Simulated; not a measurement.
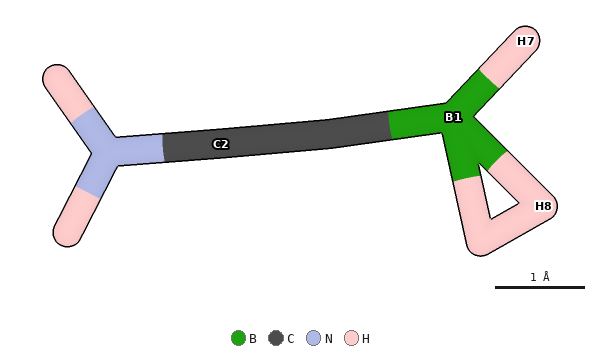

The input geometry (stick view, seen on its broad side; atoms are numbered from 1 in the order of the input). Bond lengths as drawn: B–C 1.42 Å, B–H 1.18 to 1.44 Å, C–C 1.24 Å, C–N 1.28 Å, H–H 0.81 Å and H–N 1.01 Å.

# Run report: C₂H₅BN (charge +1), single-point calculation

System: C₂H₅BN, charge +1.
Method: RKS r2SCAN-D4/def2-TZVPP.

The geometry comes from this level: PBE0-D4/def2-TZVP.

**Input file**
```yaml
crystal:
  periodic: [false, false, false]
  atoms:
    - {symbol: B, position_ang: [0.393208, -1.565881, 0.535118]}
    - {symbol: C, position_ang: [-0.233578, 0.767300, -0.556292]}
    - {symbol: C, position_ang: [0.060008, -0.304455, -0.017376]}
    - {symbol: N, position_ang: [-0.537640, 1.869658, -1.124917]}
    - {symbol: H, position_ang: [-0.688394, 1.916207, -2.125793]}
    - {symbol: H, position_ang: [-0.637321, 2.726955, -0.594945]}
    - {symbol: H, position_ang: [0.578502, -2.690498, 0.224490]}
    - {symbol: H, position_ang: [0.648384, -1.874205, 1.916394]}
    - {symbol: H, position_ang: [0.482922, -1.084016, 1.893925]}
basis:
  gaussian: {orbitals: def2-TZVPP}
total_charge: 1
hamiltonian: {xc: r2scan, dispersion: d4}
```

Launch command:
```bash
dft run in.yaml --threads 2 --pin off --events-out ev --progress --plain --max-ram 4352MiB
```

**The program's output**
```
Functional definition: r2SCAN
  name "r2SCAN"
  cite "Furness, Kaplan, Ning, Perdew & Sun, J. Phys. Chem. Lett. 11, 8208 (2020) doi:10.1021/acs.jpclett.0c02405"
  cite "Furness, Kaplan, Ning, Perdew & Sun, J. Phys. Chem. Lett. 11, 9248 (2020) doi:10.1021/acs.jpclett.0c03077"
  parent r2scan
  parameter k0 = 0.174
  parameter k1 = 0.065
  parameter a1 = 4.9479
  exchange = r2scan_x(k0 = k0, k1 = k1, a1 = a1)
  correlation = r2scan_c
979 factors; their error is unknown
mean field evaluation 1: about -4294.9731 eV, gradient 8.3e1 eV
mean field evaluation 2: about -4255.8341 eV, gradient 1.3e2 eV
mean field evaluation 4: about -4308.2630 eV, gradient 2.9e1 eV
mean field evaluation 8: about -4310.2419 eV, gradient 2.2e-1 eV
mean field evaluation 16: about -4310.2330 eV, gradient 9.5e-4 eV
mean field -4310.23295092 eV, -158.3981393653 hartree, gradient 4.5e-5 eV, S^2 0.000000; 0 other end points of the search recorded, 0 dependent functions left out
reference -4310.23296258 eV, -158.3981397940 hartree; 14, 14 occupied and 180, 180 virtual orbitals, 979 factors
Total energy: -4310.25888910 eV, -158.3990925761 hartree
```

**Summary**

| quantity | value |
| --- | --- |
| outcome | converged |
| total energy | −4310.2589 eV |
| mean-field energy | −4310.2330 eV |
| dispersion energy | −0.0259 eV |
| SCF solution under orbital rotations | stable |
| hardware | 2 threads of Arm Neoverse V2, 95 GiB of memory available, shared host |
| wall time | 3.7 s (CPU time 7 s) |
| peak memory | 0.19 GiB |
